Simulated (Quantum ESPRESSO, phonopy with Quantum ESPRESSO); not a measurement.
# SiC (F-43m): phonons against volume

Which modes of SiC drive its thermal expansion?

Calculated with Quantum ESPRESSO 7.5; DFT LDA, scalar-relativistic, plane waves, GBRV ultrasoft pseudopotentials.

**What experiment says.**

“On melting of silicon carbide under pressure” (2012, arxiv:1210.3244) quotes from earlier work for SiC, 3C polytype (zincblende) (single crystals from silicon oxide and carbon black reaction at 2800 K, annealed in air): lattice constant a (a of cubic 3C-SiC starting crystals) 4.357 Å [Starting-material characterisation; no method, uncertainty or temperature given].

For SiC, cubic 3C zincblende (natural grain in siliceous breccia, 300 K), “Insight into the structural, elastic and electronic properties of a new orthorhombic 6O-SiC polytype” (2020, pmc:7200658) gives, by micro-Raman, 532 nm: Raman mode (TO) 796 cm⁻¹ [natural crystal in rock pores].

For SiC, 3C (zinc blende) (high-purity CVD 3C-SiC wafer, 292 K), “Optical properties of silicon carbide for astrophysical applications I. New laboratory infrared reflectance spectra and optical constants” (2008, arxiv:0803.1210) gives, by FTIR reflectance, classical dispersion analysis: infrared mode (TO at Gamma) about 797.5 cm⁻¹ [TO position from reflectance band and dispersion fit; imperfect surface polish].

Most raw output is cut from this account.

## 1. The structure

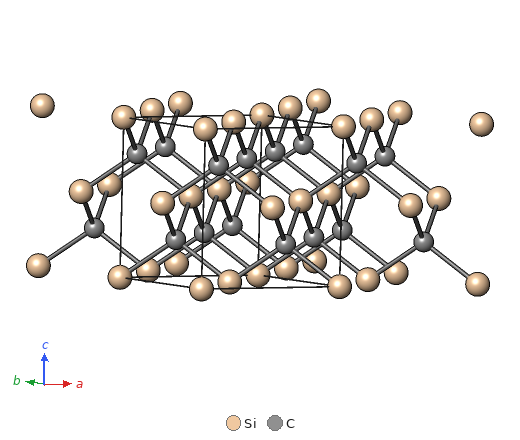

Start, viewed slightly off an axis; silicon light orange, carbon grey. 2×2×1 cells are drawn. This picture shows the conventional cell, with its axes. Bonds to atoms that aren't drawn are left out. Some periodic images of atoms are drawn too.

Structure file:

```cif
data_structure
_symmetry_space_group_name_H-M 'F-43m'
_symmetry_Int_Tables_number 216
_cell_length_a 4.3580
_cell_length_b 4.3580
_cell_length_c 4.3580
_cell_angle_alpha 90.000
_cell_angle_beta 90.000
_cell_angle_gamma 90.000
_cell_volume 82.77
loop_
_atom_site_label
_atom_site_type_symbol
_atom_site_symmetry_multiplicity
_atom_site_Wyckoff_symbol
_atom_site_fract_x
_atom_site_fract_y
_atom_site_fract_z
_atom_site_occupancy
Si1 Si 4 a 0.00000 0.00000 0.00000 1
C1 C 4 d 0.25000 0.25000 0.75000 1
```

## 2. Probe on a coarse mesh

A cheap single point shows whether the cell is a metal or an insulator and how far it is from rest; that sets the k-mesh and the occupations of what follows.

File probe.in:

```
 &control
    calculation='scf',
    prefix='x',
    outdir='./tmp',
    pseudo_dir='./pseudo',
    tprnfor=.true.,
    tstress=.true.,
    verbosity='high',
 /
 &system
    ibrav=0,
    nat=2,
    ntyp=2,
    ecutwfc=45.0,
    ecutrho=270.0,
    occupations='smearing',
    smearing='gaussian',
    degauss=0.01,
 /
 &electrons
    conv_thr=1.0d-07,
    mixing_beta=0.7,
    electron_maxstep=100,
 /
ATOMIC_SPECIES
 Si     28.0850  Si.upf
 C      12.0110  C.upf
CELL_PARAMETERS angstrom
     0.000000000    2.179000000    2.179000000
     2.179000000    0.000000000    2.179000000
     2.179000000    2.179000000    0.000000000
ATOMIC_POSITIONS crystal
 Si     0.000000000   0.000000000   0.000000000
 C      0.250000000   0.250000000   0.250000000
K_POINTS automatic
 8 8 8 0 0 0
```

On the command line:

```sh
$ OMP_NUM_THREADS=1 mpirun -n 8 pw.x -nk 8 -in probe.in > probe.out
```

Wall time 1.4 s (8 MPI ranks of Arm Neoverse V1, shared host); 9.8 s of CPU time.

This step gave:

| Quantity | Value |
| --- | --- |
| volume per atom | 10.35 Å³ |
| pressure | -4.518 GPa |
| gap on the k-mesh | 1.318 eV |

The start is under -4.5 GPa at this level and looks like an insulator or semiconductor on this mesh.

## 3. Finding the static equilibrium

Phonons are second derivatives about a minimum, so cell and atoms are relaxed first, inside the symmetry of the start.

File relax.in:

```
 &control
    calculation='vc-relax',
    prefix='x',
    outdir='./tmp',
    pseudo_dir='./pseudo',
    tprnfor=.true.,
    tstress=.true.,
    forc_conv_thr=2.0d-05,
    etot_conv_thr=1.0d-07,
    nstep=40,
 /
 &system
    ibrav=0,
    nat=2,
    ntyp=2,
    ecutwfc=45.0,
    ecutrho=270.0,
    occupations='fixed',
    nbnd=6,
 /
 &electrons
    conv_thr=1.0d-11,
    mixing_beta=0.7,
    electron_maxstep=100,
 /
 &ions
 /
 &cell
    press_conv_thr=0.1,
 /
ATOMIC_SPECIES
 Si     28.0850  Si.upf
 C      12.0110  C.upf
CELL_PARAMETERS angstrom
     0.000000000    2.179000000    2.179000000
     2.179000000    0.000000000    2.179000000
     2.179000000    2.179000000    0.000000000
ATOMIC_POSITIONS crystal
 Si     0.000000000   0.000000000   0.000000000
 C      0.250000000   0.250000000   0.250000000
K_POINTS automatic
 10 10 10 0 0 0
```

On the command line:

```sh
$ OMP_NUM_THREADS=1 mpirun -n 8 pw.x -nk 8 -in relax.in > relax.out
```

It took 4 s on 8 MPI ranks; 31 s of CPU time.

Step by step:

| step | energy less that of the first step (eV) | largest force (eV/Å) | volume (Å³) |
| --- | --- | --- | --- |
| 1 | 0.0000 | 0.0000 | 20.69 |
| 2 | -0.0059 | 0.0000 | 20.22 |
| 3 | -0.0060 | 0.0000 | 20.27 |
| 4 | -0.0060 | 0.0000 | 20.27 |
| 5 | -0.0058 | 0.0000 | 20.27 |

| conventional cell, symmetrised | before | after | change |
| --- | --- | --- | --- |
| a (Å) | 4.358 | 4.328 | -0.7 % |
| b (Å) | 4.358 | 4.328 | -0.7 % |
| c (Å) | 4.358 | 4.328 | -0.7 % |
| volume (Å³/atom) | 10.35 | 10.14 | -2.0 % |

The relaxed structure:

```
Si C
1.0
     0.00000    2.16412    2.16412
     2.16412    0.00000    2.16412
     2.16412    2.16412    0.00000
Si C
1 1
Direct
  0.00000 0.00000 0.00000
  0.25000 0.25000 0.25000
```

This step gave:

```yaml
volume_per_atom: 10.14 Å³
pressure: -0.007000 GPa
gap_on_the_k_mesh: 1.301 eV
```

After the last step pw.x solved the final cell once more on a basis chosen for it, which moves the energy without moving the atoms.

## 4. Self-consistent run

A tight ground state at this cell gives the energy of this member; its pressure is the stress at this cutoff, which can carry an offset from the finite basis.

File scf.in:

```
 &control
    calculation='scf',
    prefix='x',
    outdir='./tmp',
    pseudo_dir='./pseudo',
    tprnfor=.true.,
    tstress=.true.,
 /
 &system
    ibrav=0,
    nat=2,
    ntyp=2,
    ecutwfc=45.0,
    ecutrho=270.0,
    occupations='fixed',
    nbnd=6,
 /
 &electrons
    conv_thr=1.0d-12,
    mixing_beta=0.7,
    electron_maxstep=100,
 /
ATOMIC_SPECIES
 Si     28.0850  Si.upf
 C      12.0110  C.upf
CELL_PARAMETERS angstrom
     0.000000000    2.164116584    2.164116584
     2.164116584    0.000000000    2.164116584
     2.164116584    2.164116584    0.000000000
ATOMIC_POSITIONS crystal
 Si     0.000000000   0.000000000   0.000000000
 C      0.250000000   0.250000000   0.250000000
K_POINTS automatic
 12 12 12 0 0 0
```

On the command line:

```sh
$ OMP_NUM_THREADS=1 mpirun -n 8 pw.x -nk 8 -in scf.in > scf.out
```

Run time: 1.9 s. Hardware: 8 MPI ranks.

This step gave:

* pressure: -0.008 GPa

On a basis chosen for the relaxed cell the pressure is -0.008 GPa, small enough for phonons.

## 5. Zone-centre response

In a polar crystal the Born charges and ε∞ give the long-range dipole term that a finite supercell misses. They are those of this k-mesh and were not tested on a denser one; where the gap is small they converge slowly, and the LO modes with them.

File ph.in:

```
phonons
 &inputph
    prefix='x',
    outdir='./tmp',
    fildyn='x.dyn',
    tr2_ph=1.0d-18,
    epsil=.true.,
 /
0.000000000 0.000000000 0.000000000
```

scf.in is that of step 4.

On the command line:

```sh
$ OMP_NUM_THREADS=1 mpirun -n 8 ph.x -nk 8 -in ph.in > ph.out
```

Wall time 14 s (8 MPI ranks).

This step gave:

| Item | Value |
| --- | --- |
| Γ frequencies | -6.35, -6.35, -6.35, 798.5, 798.5, 798.5 cm⁻¹ (negative: imaginary) |
| Γ symmetry | T_2 G_15 P_4 I+R, T_2 G_15 P_4 I+R, T_2 G_15 P_4 I+R, T_2 G_15 P_4 I+R, T_2 G_15 P_4 I+R, T_2 G_15 P_4 I+R |

ε∞:

```
6.92 0.00 0.00
0.00 6.92 0.00
0.00 0.00 6.92
```

Born charge (rows field, columns displacement), before the sum rule (e), principal values of the symmetric part by kind of site:

| atom | atoms with these values | low | middle | high | mean |
| --- | --- | --- | --- | --- | --- |
| Si1 | 1 | 2.73 | 2.73 | 2.73 | 2.73 |
| C2 | 1 | -2.73 | -2.73 | -2.73 | -2.73 |

In full for C2:

```
-2.73  0.00  0.00
 0.00 -2.73  0.00
 0.00  0.00 -2.73
```

The Born charges sum to zero within 0.0024 e; the rest is removed before use. Acoustic frequencies in this log differ from zero by the error of the sum rule, which ph.x does not impose.

## 6. Forces on a displaced cell

System of this step: SiC. The cell holds 54 atoms: 27 Si and 27 C. Cell: a = 9.182 Å, b = 9.182 Å, c = 9.182 Å, α = 60.0°, β = 60.0°, γ = 60.0°. It derives from SiC, repeated 3×3×3.

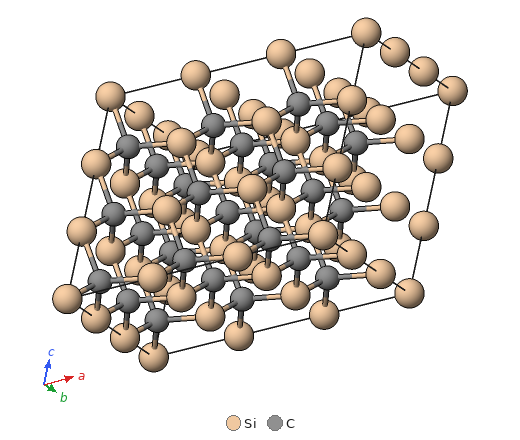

The cell of this step (silicon light orange, carbon grey). Bonds to atoms that aren't drawn are left out. Some periodic images of atoms are drawn too.

File disp-00002.in:

```
 &control
    calculation='scf',
    prefix='x',
    outdir='./tmp',
    pseudo_dir='./pseudo',
    tprnfor=.true.,
    disk_io='none',
 /
 &system
    ibrav=0,
    nat=54,
    ntyp=2,
    ecutwfc=45.0,
    ecutrho=270.0,
    occupations='fixed',
    nbnd=110,
 /
 &electrons
    conv_thr=1.0d-11,
    mixing_beta=0.7,
    electron_maxstep=100,
 /
ATOMIC_SPECIES
 Si     28.0850  Si.upf
 C      12.0110  C.upf
CELL_PARAMETERS angstrom
     0.000000000    6.492349752    6.492349752
     6.492349752    0.000000000    6.492349752
     6.492349752    6.492349752    0.000000000
ATOMIC_POSITIONS crystal
 Si     0.000000000   0.000000000   0.000000000
 Si     0.333333333   0.000000000   0.000000000
 Si     0.666666667   0.000000000   0.000000000
 Si     0.000000000   0.333333333   0.000000000
 Si     0.333333333   0.333333333   0.000000000
 Si     0.666666667   0.333333333   0.000000000
 Si     0.000000000   0.666666667   0.000000000
 Si     0.333333333   0.666666667   0.000000000
[... 42 atom lines left out ...]
 C      0.750000000   0.416666667   0.750000000
 C      0.083333333   0.750000000   0.750000000
 C      0.416666667   0.750000000   0.750000000
 C      0.750000000   0.750000000   0.750000000
K_POINTS automatic
 3 3 3 0 0 0
```

On the command line:

```sh
$ OMP_NUM_THREADS=1 mpirun -n 4 pw.x -nk 4 -in disp-00002.in > disp-00002.out
```

Run time: 10 min. Hardware: 4 MPI ranks; 42 min of CPU time.

This step gave:

```
gap on the k-mesh : 1.444 eV
```

Force (size) by element, in eV/Å:

| element | atoms | mean | spread (r.m.s.) | least | largest |
| --- | --- | --- | --- | --- | --- |
| Si | 27 | 0.022 | 0.045 | 0.001 | 0.182 |
| C | 27 | 0.029 | 0.093 | 0.001 | 0.498 |

The atoms with the largest values:

| atom | x, y, z (Å) | force (eV/Å) |
| --- | --- | --- |
| C28 | 1.08, 1.10, 1.10 | 0.014, -0.352, -0.352 |
| Si2 | 0.00, 2.16, 2.16 | -0.078, 0.117, 0.117 |
| Si1 | 0.00, 0.00, 0.00 | 0.065, 0.107, 0.107 |
| Si4 | 2.16, 0.00, 2.16 | -0.001, 0.041, 0.040 |
| Si10 | 2.16, 2.16, 0.00 | -0.001, 0.040, 0.041 |
| C29 | 1.08, 3.25, 3.25 | -0.010, 0.028, 0.028 |
| C30 | 1.08, 5.41, 5.41 | 0.010, 0.027, 0.027 |
| C31 | 3.25, 1.08, 3.25 | 0.021, -0.011, 0.016 |

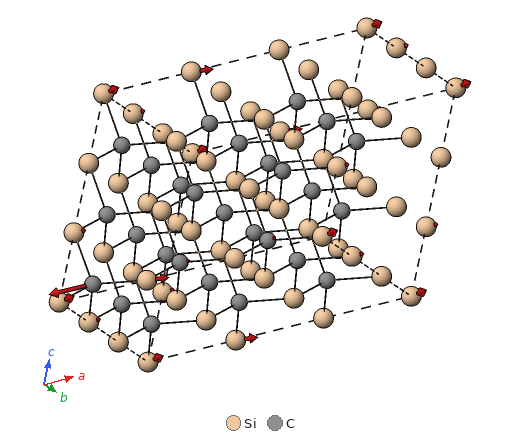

Force as arrows, the longest 0.498 eV/Å. Bonds to atoms that aren't drawn are left out. Some periodic images of atoms are drawn too.

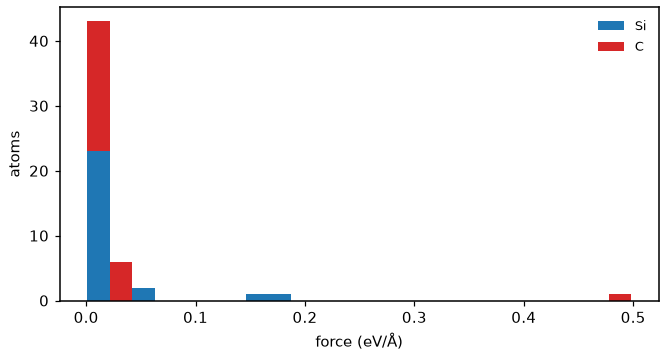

Force as a stacked histogram.

At this level the gap is 1.44 eV on the k-mesh of the self-consistent run, which can miss the band edges.

## 7. A displaced supercell

One atom (for the harmonic constants) or a pair of atoms (for the cubic ones) is moved by a few hundredths of an ångström; the forces on all atoms give a column of force constants. The threshold is tight because the forces are small.

disp-00001.in, as its differences from disp-00002.in of step 6:

```diff
@@ -30,3 +30,3 @@
 ATOMIC_POSITIONS crystal
- Si     0.000000000   0.000000000   0.000000000
+ Si     0.002178277   0.000000000   0.000000000
  Si     0.333333333   0.000000000   0.000000000
@@ -57,3 +57,3 @@
  Si     0.666666667   0.666666667   0.666666667
- C      0.085511610   0.083333333   0.083333333
+ C      0.083333333   0.083333333   0.083333333
  C      0.416666667   0.083333333   0.083333333
```

On the command line:

```sh
$ OMP_NUM_THREADS=1 mpirun -n 4 pw.x -nk 4 -in disp-00001.in > disp-00001.out
```

Run time: 11 min. Hardware: 4 MPI ranks.

## 8. Lattice dynamics at this volume, V/V0 1

This step: DFT LDA, scalar-relativistic, plane waves, GBRV ultrasoft pseudopotentials (phonopy with Quantum ESPRESSO 4.10.0 / 7.5).

Wall time 11 min (8 threads); 86 min of CPU time.

This step gave:

| Quantity | Value |
| --- | --- |
| point group | -43m |
| highest frequency | 974.1 cm⁻¹ |
| Debye temperature from the second moment | 1190 K |
| lowest frequency on the path | 0 cm⁻¹ |
| zero-point energy | 0.2222 eV/cell |
| Γ frequencies | 0, 0, 0, 798.8, 798.8, 798.8 cm⁻¹ (negative: imaginary) |

Phonopy, LO-TO term from ph.x's tensors. The phonon branches at the labelled points (cm⁻¹):

| point | branch 1 | branch 2 | branch 3 | branch 4 | branch 5 | branch 6 |
| --- | --- | --- | --- | --- | --- | --- |
| Γ | 0 | 0 | 0 | 799 | 799 | 974 |
| X | 371 | 371 | 625 | 772 | 772 | 853 |
| U | 353 | 446 | 568 | 765 | 766 | 860 |
| jump to K | 353 | 446 | 568 | 765 | 766 | 860 |
| Γ | 0 | 0 | 0 | 799 | 799 | 974 |
| L | 268 | 268 | 610 | 772 | 772 | 848 |
| W | 398 | 440 | 552 | 756 | 778 | 856 |
| X | 371 | 371 | 625 | 772 | 772 | 853 |

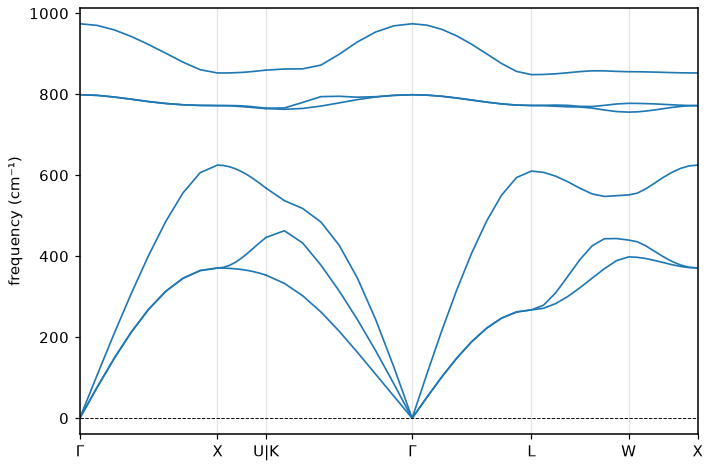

Phonon branches along the path.

Harmonic. Thermo, by row:

| T (K) | F_vib (meV/atom) | S (J/mol-atom/K) | C_V (J/mol-atom/K) |
| --- | --- | --- | --- |
| 0 | 111.1 | 0 | 0 |
| 50 | 111.1 | 0.083 | 0.285 |
| 100 | 110.9 | 0.791 | 2.276 |
| 150 | 110.1 | 2.255 | 5.194 |
| 200 | 108.5 | 4.164 | 8.212 |
| 250 | 105.8 | 6.304 | 11.02 |
| 300 | 101.9 | 8.532 | 13.43 |
| 350 | 96.94 | 10.76 | 15.4 |
| 400 | 90.8 | 12.92 | 16.99 |
| 450 | 83.57 | 15 | 18.26 |
| 500 | 75.28 | 16.98 | 19.27 |
| 550 | 65.99 | 18.85 | 20.09 |
| 600 | 55.75 | 20.63 | 20.75 |
| 650 | 44.62 | 22.31 | 21.29 |
| 700 | 32.65 | 23.91 | 21.74 |
| 750 | 19.86 | 25.42 | 22.11 |
| 800 | 6.31 | 26.86 | 22.42 |
| 850 | -7.96 | 28.22 | 22.69 |
| 900 | -22.93 | 29.53 | 22.91 |
| 950 | -38.55 | 30.77 | 23.11 |
| 1000 | -54.81 | 31.96 | 23.28 |

The modes has structure finer than the step of the table below, so its rows give means over 100 cm⁻¹, whole bins alone (the curve runs from -10 to 1011 cm⁻¹). Peaks (cm⁻¹: height): C 773.6: 0.0572, 857.1: 0.0273; Si 356.1: 0.0102, 555.2: 0.0118, 773.6: 0.0132, 863.5: 0.00229.

Phonopy on the run's constants, 21x21x21 mesh, Gaussian sigma 7.3 cm⁻¹. Table of modes by wavenumber; means over each step; values in 1/cm⁻¹/cell:

| wavenumber (cm⁻¹) | C | Si |
| --- | --- | --- |
| 100 | 1.7e-4 | 4.0e-4 |
| 200 | 7.7e-4 | 0.00204 |
| 300 | 0.00210 | 0.00730 |
| 400 | 0.00137 | 0.00720 |
| 500 | 6.1e-4 | 0.00398 |
| 600 | 1.9e-4 | 0.00386 |
| 700 | 1.7e-4 | 2.0e-5 |
| 800 | 0.0168 | 0.00398 |
| 900 | 0.00765 | 0.00113 |

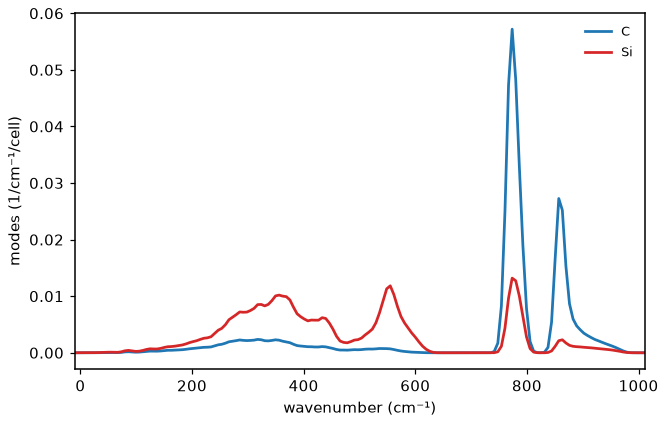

Modes against wavenumber.

No LO-TO term. The modes at Γ (shares of kinetic energy by element, %):

| mode | frequency (cm⁻¹) | symmetry | Si % | C % |
| --- | --- | --- | --- | --- |
| 1 | 0.0 | T2 | 70 | 30 |
| 2 | 0.0 | T2 | 70 | 30 |
| 3 | 0.0 | T2 | 70 | 30 |
| 4 | 798.8 | T2 | 30 | 70 |
| 5 | 798.8 | T2 | 30 | 70 |
| 6 | 798.8 | T2 | 30 | 70 |

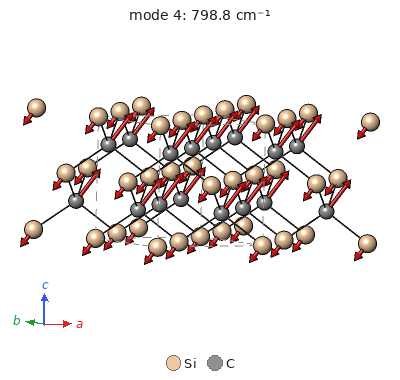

Displacement patterns of mode 4 at Γ; arrows are exaggerated. Bonds to atoms that aren't drawn are left out. 2×2×1 conventional cells are drawn. Some periodic images of atoms are drawn too.

No mode is imaginary beyond numerical noise along the path.

The time given is that of the 2 pw.x runs on displaced cells behind this step.

The supercell is 7.5 Å across at its narrowest and was not tested against a larger one: only its own wavevectors are exact, and acoustic branches between them, with the entropy at low temperature, can be off.

## 9. Ground state at this cell, V/V0 1.015

This step: DFT LDA, scalar-relativistic, plane waves, GBRV ultrasoft pseudopotentials (Quantum ESPRESSO 7.5).

System of this step: SiC. Symmetry: F-43m, No. 216, cubic system. Conventional cell: a = 4.350 Å, b = 4.350 Å, c = 4.350 Å, α = 90.00°, β = 90.00°, γ = 90.00°. Si has 4 C at 1.88 Å nearest. C has 4 Si at 1.88 Å nearest. Farther neighbours are not listed.

Edit scf.in of step 5 so:

```diff
@@ -26,5 +26,5 @@
 CELL_PARAMETERS angstrom
-     0.000000000    2.164116584    2.164116584
-     2.164116584    0.000000000    2.164116584
-     2.164116584    2.164116584    0.000000000
+     0.000000000    2.174883510    2.174883510
+     2.174883510    0.000000000    2.174883510
+     2.174883510    2.174883510    0.000000000
 ATOMIC_POSITIONS crystal
```

On the command line:

```sh
$ OMP_NUM_THREADS=1 mpirun -n 8 pw.x -nk 8 -in scf.in > scf.out
```

Wall time 1.9 s (8 MPI ranks).

At this level the gap is 1.31 eV on the k-mesh of the self-consistent run, which can miss the band edges.

## 10. Zone-centre response

ph.in is that of step 5.

scf.in is that of step 9.

On the command line:

```sh
$ OMP_NUM_THREADS=1 mpirun -n 8 ph.x -nk 8 -in ph.in > ph.out
```

It took 15 s on 8 MPI ranks.

The Born charges sum to zero within 0.0024 e; the rest is removed before use. Acoustic frequencies in this log differ from zero by the error of the sum rule, which ph.x does not impose.

## 11. Forces on a displaced cell

System of this step: SiC. The cell holds 54 atoms: 27 Si and 27 C. Its edges and angles: a = 9.227 Å, b = 9.227 Å, c = 9.227 Å, α = 60.0°, β = 60.0°, γ = 60.0°. It derives from SiC, repeated 3×3×3.

Edit disp-00001.in of step 7 so:

```diff
@@ -26,7 +26,7 @@
 CELL_PARAMETERS angstrom
-     0.000000000    6.492349752    6.492349752
-     6.492349752    0.000000000    6.492349752
-     6.492349752    6.492349752    0.000000000
+     0.000000000    6.524650531    6.524650531
+     6.524650531    0.000000000    6.524650531
+     6.524650531    6.524650531    0.000000000
 ATOMIC_POSITIONS crystal
- Si     0.002178277   0.000000000   0.000000000
+ Si     0.002167493   0.000000000   0.000000000
  Si     0.333333333   0.000000000   0.000000000
```

On the command line:

```sh
$ OMP_NUM_THREADS=1 mpirun -n 4 pw.x -nk 4 -in disp-00001.in > disp-00001.out
```

Run time: 12 min. Hardware: 4 MPI ranks; 46 min of CPU time.

## 12. Lattice dynamics at this volume, V/V0 1.015

This step: DFT LDA, scalar-relativistic, plane waves, GBRV ultrasoft pseudopotentials (phonopy with Quantum ESPRESSO 4.10.0 / 7.5).

Wall time 12 min (8 threads).

Phonopy, LO-TO term from ph.x's tensors. The phonon branches at the labelled points (cm⁻¹):

| point | branch 1 | branch 2 | branch 3 | branch 4 | branch 5 | branch 6 |
| --- | --- | --- | --- | --- | --- | --- |
| Γ | 0 | 0 | 0 | 785 | 785 | 959 |
| X | 369 | 369 | 617 | 756 | 756 | 838 |
| U | 352 | 443 | 561 | 748 | 751 | 844 |
| jump to K | 352 | 443 | 561 | 748 | 751 | 844 |
| Γ | 0 | 0 | 0 | 785 | 785 | 959 |
| L | 268 | 268 | 602 | 757 | 757 | 834 |
| W | 395 | 438 | 544 | 742 | 761 | 840 |
| X | 369 | 369 | 617 | 756 | 756 | 838 |

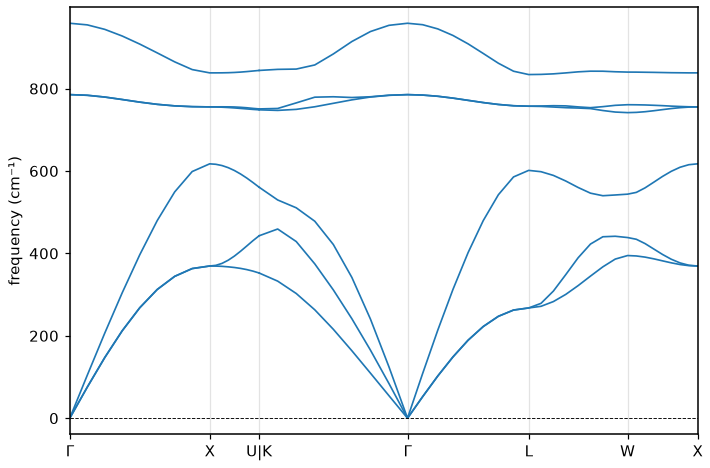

Phonon branches along the path.

No mode is imaginary beyond numerical noise along the path. The highest zone-centre mode (no LO–TO term) moved by -1.7 % for a volume change of +1.5 %.

The time given is that of the 2 pw.x runs on displaced cells behind this step.

## 13. Self-consistent run, V/V0 0.985

This step: DFT LDA, scalar-relativistic, plane waves, GBRV ultrasoft pseudopotentials (Quantum ESPRESSO 7.5).

System of this step: SiC. It takes space group F-43m (No. 216, cubic). Conventional cell: a = 4.306 Å, b = 4.306 Å, c = 4.306 Å, α = 90.00°, β = 90.00°, γ = 90.00°. Si has 4 C at 1.86 Å nearest. Nearest to C lie 4 Si at 1.86 Å. Farther neighbours are not listed.

Edit scf.in of step 10 so:

```diff
@@ -26,5 +26,5 @@
 CELL_PARAMETERS angstrom
-     0.000000000    2.174883510    2.174883510
-     2.174883510    0.000000000    2.174883510
-     2.174883510    2.174883510    0.000000000
+     0.000000000    2.153241443    2.153241443
+     2.153241443    0.000000000    2.153241443
+     2.153241443    2.153241443    0.000000000
 ATOMIC_POSITIONS crystal
```

On the command line:

```sh
$ OMP_NUM_THREADS=1 mpirun -n 8 pw.x -nk 8 -in scf.in > scf.out
```

Wall time 1.9 s (8 MPI ranks); 15 s of CPU time.

The run ends at a pressure of 3.56 GPa.

## 14. Born charges and dielectric tensor

ph.in is that of step 10.

scf.in is that of step 13.

On the command line:

```sh
$ OMP_NUM_THREADS=1 mpirun -n 8 ph.x -nk 8 -in ph.in > ph.out
```

Run time: 14 s. Hardware: 8 MPI ranks; 1.9 min of CPU time.

The Born charges sum to zero within 0.0025 e; the rest is removed before use. Acoustic frequencies in this log differ from zero by the error of the sum rule, which ph.x does not impose.

[end of part 1 of 3]

[Logs are printed without paths, hosts, clocks, repeated set-up lines and the standing remarks that a program may print on its own settings, such as how far it seeks lower states.]

[Hosts, paths, dates, database ids (printed as entryN), source tags and the programs' standing remarks are cut or masked in the printed files.]

[A step with changed settings may run another functional than the one named; its input shows which.]

[Of the runs on displaced cells, only some may be shown.]
